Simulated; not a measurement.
# Starting-point dependence of the GW gap of CsSn2Br5 (I4/mcm), part 2 of 2

Aim: G0W0 for CsSn2Br5 (I4/mcm) on several starting functionals, at one mesh, band count and screening cutoff.

G0W0 on several functionals, plane waves, PAW. Known limits of the many-body steps: not at the basis limit; no spin-orbit coupling.

So far. Step 2 (G0W0 on LDA): The gap on the mesh goes from 2.29 eV to 3.57 eV, a correction of +1.28 eV, though a band edge has moved to another state.

In doubt: masses and optical values from hybrid runs of this build are listed as unsure (steps 3, 4), which bears on the screening that GW takes from such a start.

## Step 3: G0W0 on HSE06

One-shot GW remembers its start. Another functional's orbitals and levels show by how much.

This step: G0W0 on HSE06, plane waves, PAW.

Input file input.yaml:

```yaml
crystal:
  lattice:
    - [-4.2415, 4.2415, 7.64]
    - [4.2415, -4.2415, 7.64]
    - [4.2415, 4.2415, -7.64]
  atoms:
    - { symbol: Cs, position: [0.75, 0.75, 0.0] }
    - { symbol: Cs, position: [0.25, 0.25, 0.0] }
    - { symbol: Sn, position: [0.8191, 0.3191, 0.1382] }
    - { symbol: Sn, position: [0.3191, 0.1809, 0.5] }
    - { symbol: Sn, position: [0.1809, 0.6809, 0.8618] }
    - { symbol: Sn, position: [0.6809, 0.8191, 0.5] }
    - { symbol: Br, position: [0.5, 0.5, 0.0] }
    - { symbol: Br, position: [0.0, 0.0, 0.0] }
    - { symbol: Br, position: [0.7886, 0.2886, 0.8204] }
    - { symbol: Br, position: [0.2886, 0.4682, 0.5] }
    - { symbol: Br, position: [0.4682, 0.9682, 0.1796] }
    - { symbol: Br, position: [0.9682, 0.7886, 0.5] }
    - { symbol: Br, position: [0.7114, 0.5318, 0.5] }
    - { symbol: Br, position: [0.2114, 0.7114, 0.1796] }
    - { symbol: Br, position: [0.0318, 0.2114, 0.5] }
    - { symbol: Br, position: [0.5318, 0.0318, 0.8204] }
kpoints:
  mp_grid: { grid: [2, 2, 2] }
hamiltonian:
  xc: hse06
scf:
  occupations: { method: fixed }
gw:
  n_empty_bands: 1065
  ecut_chi: 90.0
  qp_bands: [v4, c4]
  qp_kpoints: band_edges
  screening: { model: contour_deformation }
```

The run is started by

```
$ dft run input.yaml --threads 3 --pin off --max-ram 92160MiB --backend cuda --events-out ev --progress --plain --runs-dir out --devices 1 --max-vram 13GiB  # rebuilt from the run's record
```

Numbers of over 12 decimals in the logs are rounded to 6 here.

Log:

```text
GPUs: using 1 of 1 available (devices: 1).
[...]
davidson cushion auto → on  (no smearing: the cushion is to keep the highest requested band from converging to the state above it; pin scf.eigensolver.cushion to override)
[...]
GPU FFT provider: cuFFT
GPU libraries: cuBLAS 13.8.2, cuFFT 12.4.0, cuSOLVER 12.3.4
Crystal: 16 atoms, lattice volume = 549.784 Å³
Basis set: ecut = 420 eV, 10805 PW (Γ)
Bands: 88, of which v1, the nominal top of the filled ones, is band 72 counted from 1 (71 counted from 0)
Symmetry: 16 space group operations
[...]
k-points: 4 of 8
[...]
GPU buffer pool allocated for 373248 grid points (all kernels)
[...]
SCF iter   1: F=—  HF=-63287.120519 eV  |F-HF|=—  |Δ(HF+E_count)|=         —  Δρ=1.36e-3  dr2=1.35e-2  ethr=1.77e-3  ⟨swp⟩=15.5  Hψ=1687  notcnv=0
[...]
SCF iter   3: F=-63287.124035 eV  HF=-63287.123786 eV  |F-HF|=2.49e-4  |Δ(HF+E_count)|=   4.49e-4  Δρ=2.33e-4  dr2=1.95e-4  ethr=7.69e-7  ⟨swp⟩=4.2  Hψ=977  notcnv=0  defer=2
SCF 1 stopped early in 3 iterations: F = -63287.124035 eV  dr2 = 1.95e-4
[...]
GPU FFT provider: cuFFT
GPU libraries: cuBLAS 13.8.2, cuFFT 12.4.0, cuSOLVER 12.3.4
[...]
GPU buffer pool allocated for 373248 grid points (all kernels)
[...]
Free energy (F): -63332.392098 eV
Frozen-core exchange: fock
[...]
Internal energy: -63332.392098 eV  (E = F + TS)
E sigma→0 (E₀):  -63332.392098 eV
Fermi energy:    3.002341 eV
[...]
--- Band table (eV) ---
  k-point 0: bands = [... 68 lower, 2.0906, 2.4656, 2.7986, 2.7986, 6.1812, 6.8236, 7.4425, 7.5204, ... 4 higher]
  k-point 1: bands = [... 68 lower, 2.6390, 2.7011, 2.8625, 3.0023, 6.5172, 6.5212, 7.5586, 7.6389, ... 4 higher]
  k-point 2: bands = [... 68 lower, 2.3742, 2.3742, 2.9827, 2.9827, 7.3017, 7.3017, 7.4898, 7.4898, ... 4 higher]
  k-point 3: bands = [... 68 lower, 2.4172, 2.6400, 2.8429, 2.8429, 6.1680, 6.6280, 6.9942, 7.5692, ... 4 higher]
  guard bands above this table: 8 of the run's 88 bands. The solve was not asked for them (output.publish_guard_bands: true or output.eigenvalues: true publishes all)
[...]
0    69      2.0906   -19.6125     2.4585   -16.6853  0.7825     1.6186     1.6220  root
     0    70      2.4656   -17.7981     1.5956   -15.6817  0.7920     1.9410     1.9447  root
     0    71      2.7986   -17.7079     1.3149   -15.8763  0.7987     2.2788     2.2819  root
     0    72      2.7986   -17.7079     1.3149   -15.8763  0.7987     2.2788     2.2819  root
     0    73      6.1812    -7.1198    -3.3400   -10.7992  0.8181     6.5218     6.5206  root
     0    74      6.8236    -8.8058    -3.2710   -12.4910  0.8133     7.2397     7.2379  root
     0    75      7.4425    -7.4000    -3.3762   -11.1293  0.8180     7.7970     7.7956  root
     0    76      7.5204    -7.6474    -3.3246   -11.3617  0.8177     7.9117     7.9101  root
[...]
3    73      6.1680    -7.0850    -3.3344   -10.7574  0.8184     6.5071     6.5060  root
     3    74      6.6280    -8.1863    -3.2781   -11.8531  0.8167     7.0183     7.0168  root
     3    75      6.9942    -6.8249    -3.2992   -10.4298  0.8248     7.3008     7.2998  root
     3    76      7.5692    -8.3514    -3.2190   -11.9750  0.8188     7.9755     7.9738  root
```

The job ended after 2.9 min (1 × NVIDIA H100 80GB HBM3 (shared by 6 runs) with 3 threads of AMD EPYC 7R13 (Zen 3), shared host; peak memory 3.5 GiB).

Numbers from this step:

```yaml
bands_summed: 1137
rpa_eps_infinity_on_this_mesh_eigenvalues: 3.076, 3.997, 3.997
plane_waves_in_the_screening_matrix: 1071
q_points_in_the_mesh: 8
g0w0_gap_on_the_mesh: 3.985 eV
k_of_the_valence_top: 0, 0, -0.5
k_of_the_conduction_bottom: -0.5, -0.5, -0.5
starting_gap_on_the_mesh: 3.166 eV
z_at_the_valence_top: 0.7981
z_at_the_conduction_bottom: 0.8184
least_direct_g0w0_gap_on_the_computed_points: 4.175 eV
```

Against the run with 2×2×2 mesh, 1065 empty bands, screening to 90 eV on LDA, the gap moves by +0.42 eV, while the start moved by +0.87 eV.

## Step 4: G0W0 on PBE0

This step: G0W0 on PBE0, plane waves, PAW.

input.yaml: that of step 3 with these lines changed.

```diff
@@ -25,3 +25,3 @@
 hamiltonian:
-  xc: hse06
+  xc: pbe0
 scf:
```

Log:

```text
GPUs: using 1 of 1 available (devices: 1).
[...]
GPU FFT provider: cuFFT
GPU libraries: cuBLAS 13.8.2, cuFFT 12.4.0, cuSOLVER 12.3.4
Crystal: 16 atoms, lattice volume = 549.784 Å³
Basis set: ecut = 420 eV, 10805 PW (Γ)
Bands: 88, of which v1, the nominal top of the filled ones, is band 72 counted from 1 (71 counted from 0)
Symmetry: 16 space group operations
[...]
k-points: 4 of 8
[...]
0    75      7.7790    -7.3780    -3.2688   -10.7692  0.8314     7.9016     7.9014  root
     0    76      7.8595    -7.6264    -3.2215   -11.0010  0.8310     8.0128     8.0126  root
[...]
3    73      6.4923    -7.0664    -3.2379   -10.4178  0.8315     6.6059     6.6058  root
     3    74      6.9574    -8.1584    -3.1839   -11.5015  0.8300     7.1168     7.1165  root
     3    75      7.3209    -6.8099    -3.1967   -10.0868  0.8375     7.4011     7.4011  root
     3    76      7.9066    -8.3231    -3.1208   -11.6112  0.8321     8.0741     8.0738  root
[key lines of the parts left out:]
Free energy (F): -63326.527467 eV
Fermi energy:    2.644067 eV
```

Run time: 2.9 min. Hardware: 1 × NVIDIA H100 80GB HBM3 (shared by 6 runs) with 3 threads; peak memory 3.6 GiB.

This step gave:

| Item | Value |
| --- | --- |
| bands summed | 1137 |
| RPA ε∞ on this mesh (eigenvalues) | 2.934, 3.686, 3.686 |
| plane waves in the screening matrix | 1071 |
| G0W0 gap on the mesh | 4.195 eV |
| k of the valence top | 0, 0, -0.5 |
| k of the conduction bottom | -0.5, -0.5, -0.5 |
| starting gap on the mesh | 3.848 eV |
| least direct G0W0 gap on the computed points | 4.385 eV |

Against the run with 2×2×2 mesh, 1065 empty bands, screening to 90 eV on HSE06, the gap moves by +0.21 eV, while the start moved by +0.68 eV.

## Step 5: Side by side

All on the 2×2×2 mesh with 1065 empty bands and screening to 90 eV. Times are wall times on 1 × NVIDIA H100 80GB HBM3 (shared by 6 runs) with 3 threads of AMD EPYC 7R13 (Zen 3), shared host, good to a factor of about two.

```
start  starting gap (eV)  shift (eV)  G0W0 gap (eV)  RPA ε∞ (harmonic mean)  Z (valence, conduction)     time
  LDA               2.29       +1.28           3.57                    4.51               0.76, 0.79     31 s
HSE06               3.17       +0.82           3.99                    3.63               0.80, 0.82  2.9 min
 PBE0               3.85       +0.35           4.20                    3.40               0.81, 0.83  2.9 min
```

The parts of the quasiparticle energy at the two band edges (eV; QP = start + Σx + Σc − Vxc):

```
  run               edge  start      Σx     Σc     Vxc     Z    QP
  LDA        valence top   3.21  -18.31   1.56  -16.23  0.76  2.69
  LDA  conduction bottom   5.52   -7.42  -3.58  -11.74  0.79  6.26
HSE06        valence top   3.00  -18.16   1.36  -16.32  0.80  2.52
HSE06  conduction bottom   6.17   -7.08  -3.33  -10.76  0.82  6.51
 PBE0        valence top   2.64  -18.17   1.26  -16.68  0.81  2.41
 PBE0  conduction bottom   6.49   -7.07  -3.24  -10.42  0.83  6.61
```

For a hybrid start, Vxc holds its share of exact exchange. Where G0W0 reorders the edges (LDA), the two states listed lie further apart at the start than the starting gap.

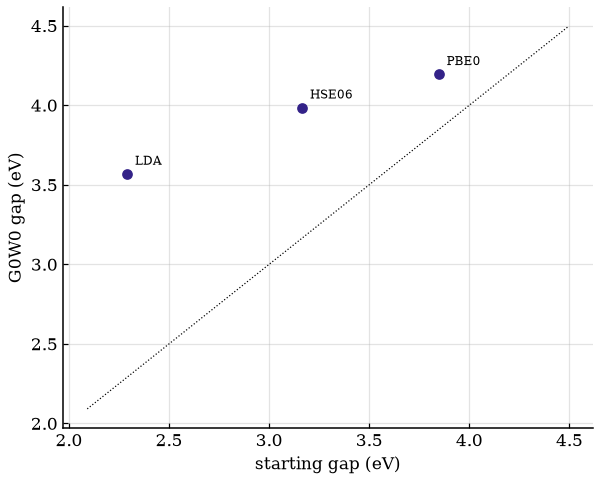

G0W0 gap against starting gap; on the dotted line the correction would vanish.

## Step 6: Outcome

| Quantity | Value |
| --- | --- |
| G0W0@LDA | 3.57 eV (start 2.29 eV) |
| G0W0@HSE06 | 3.99 eV (start 3.17 eV) |
| G0W0@PBE0 | 4.20 eV (start 3.85 eV) |
| known limits | not at the basis limit; no spin-orbit coupling |

In words: The starting gaps span 1.56 eV and the G0W0 gaps 0.63 eV. Between LDA and PBE0, 0.63 eV of the 1.56 eV survives, 40 %. PBE0 screens less than LDA (ε∞ 3.40 against 4.51). Of the 0.63 eV by which its G0W0 gap is higher, the correlation part gives +0.64 eV, and exchange with the one-particle terms, which follow the orbitals, −0.02 eV. The smallest correction, +0.35 eV, is on PBE0, the start nearest to reproducing itself. Bands and cutoff are finite, so the gap is not at the basis limit. The miss can reach some tenths of an eV and take either sign; the mesh is an error of its own. The many-body steps are scalar-relativistic: spin-orbit coupling is not in them.

[Paths, hosts, dates, memory and timing lines, banners, echoed tables and standing remarks are left out of the program output.]

[Logs are printed without paths, hosts, clocks, repeated set-up lines and the standing remarks that a program may print on its own settings, such as how far it seeks lower states.]

[Runs of the session that timed out or met a known fault of the program may be left out.]

[Cells called generated may have been cut or substituted from an entry of the Crystallography Open Database or the Materials Project.]

[Hosts, paths, dates, database ids (printed as entryN), source tags and the programs' standing remarks are cut or masked in the printed files.]
